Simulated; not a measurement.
# How the atoms of Sn vibrate

Sn, tetragonal, space group I4₁/amd (No. 141). Drawn is one of the zone-centre modes. The arrows give direction and relative size of each atom's displacement. Modes computed with PBEsol by linear response (a plane-wave cutoff of 420 eV and 20 × 20 × 20 k-points), at the computed lattice constants.

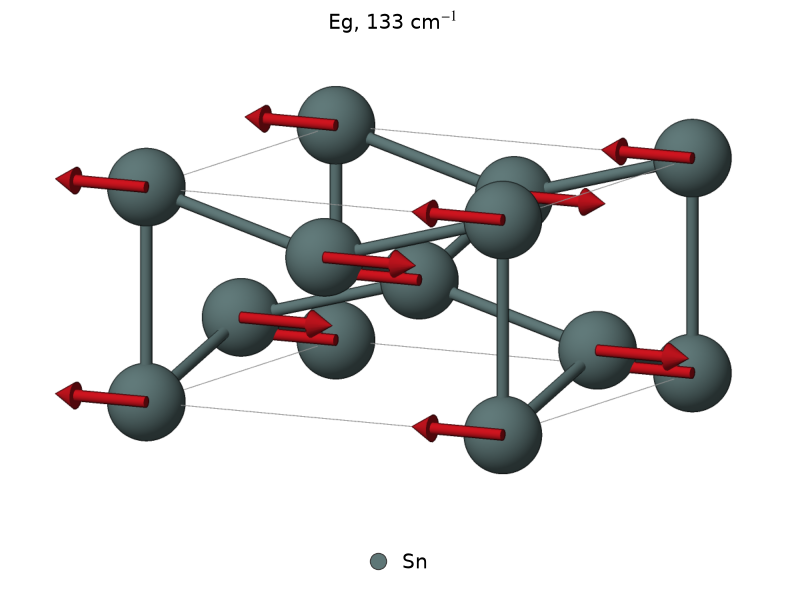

The Eg mode at 133 cm⁻¹ is twofold, so the motion can also point elsewhere.

Run time: 33 s on 8 threads of Arm Neoverse V2, shared host (DFPT phonons, PBEsol, Sn, 2 atoms, k-mesh 20×20×20, cutoff 420 eV).
